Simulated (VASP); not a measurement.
# KZnF₃: electron bands, by element

KZnF₃ (space group Pm3̄m, No. 221); a = 4.123 Å. Computed with r²SCAN in VASP (5 × 5 × 5 k-points). The size of the dots shows how much of each state lies on each element, as shares of the weight projected on atoms.

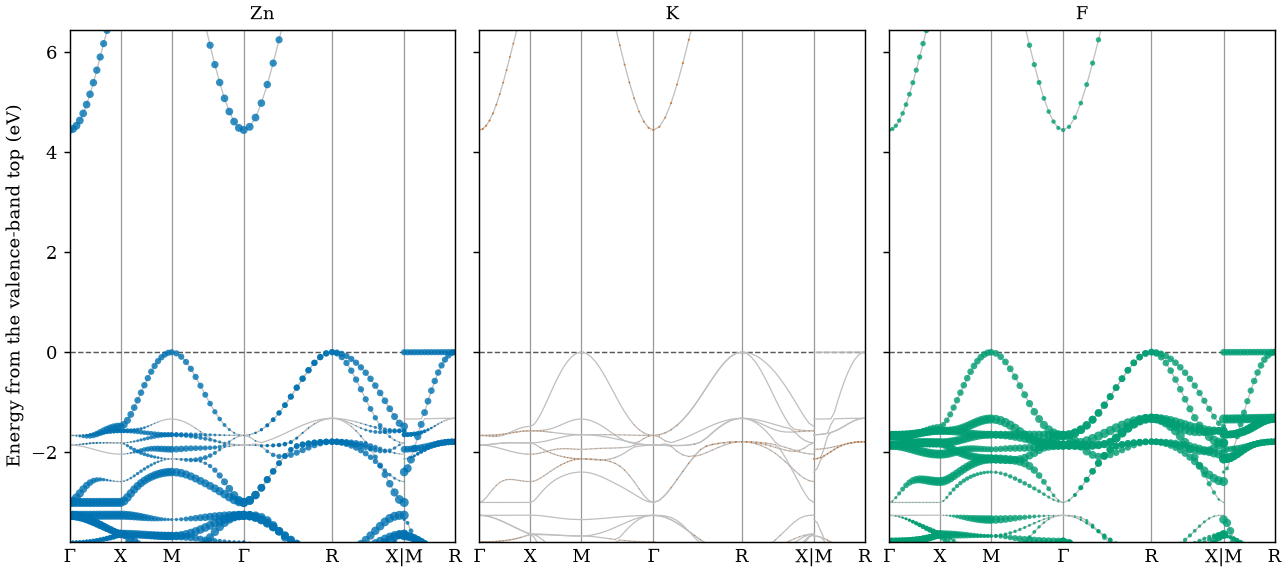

At the valence-band top, at R, 54 % of the weight lies on F and 46 % on Zn. At the conduction-band bottom, at Γ, 74 % of the weight lies on Zn, 21 % on F and 5 % on K. On the lines shown, the highest filled state is at R, the lowest empty one at Γ. The gap between them is 4.44 eV and indirect; the smallest vertical gap is 6.10 eV, at Γ. Another maximum, at M, lies only 2 meV lower.

The run (VASP, SCF and bands, r2SCAN, KZnF3, 5 atoms, k-mesh 5×5×5, cutoff 520 eV) took 7.6 min on 2 MPI ranks of AMD EPYC 7R43 (Zen 3), shared host.
